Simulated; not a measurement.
# Sr on the La site in CaLa₂S₄: how the atoms around it move

Sr on the La site in CaLa₂S₄, a crystal with space group I4̄2d: neutral, in a supercell of 56 atoms whose total spin moment was set to 1 μB. The atoms were relaxed with PBEsol.

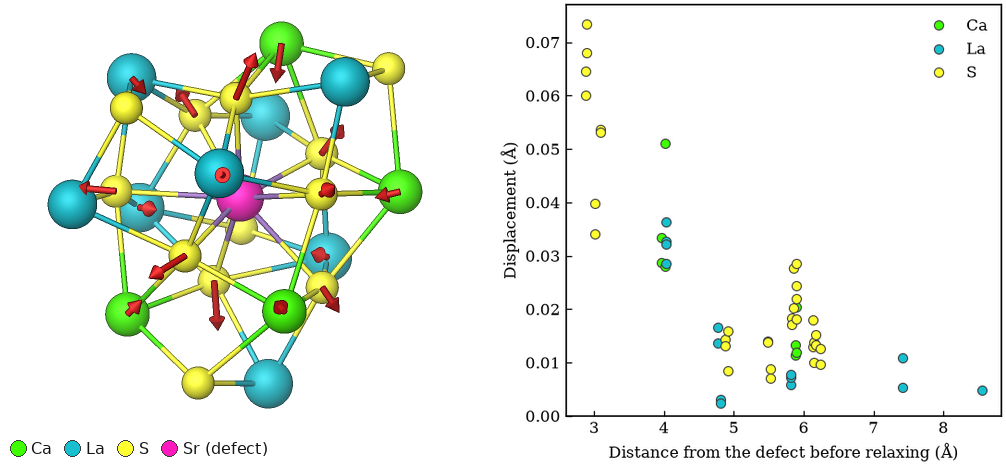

Left: the surroundings of the defect before relaxing, with arrows 20 times as long as the displacements. Right: how far each other atom moves.

The nearest neighbours of the Sr atom are eight S. Their distance from it grows from 2.97 to 3.02 Å on average. The largest displacement of another atom is 0.07 Å; beyond 6.0 Å, half the shortest distance between a defect and its periodic image, no atom moves by more than 0.02 Å.

Run time: 4.4 min on 4 threads of Arm Neoverse V1, shared host (relaxation of atoms, PBEsol, spin-polarised, SrCa8La15S32, 56 atoms, k-mesh 1×1×1, cutoff 420 eV).
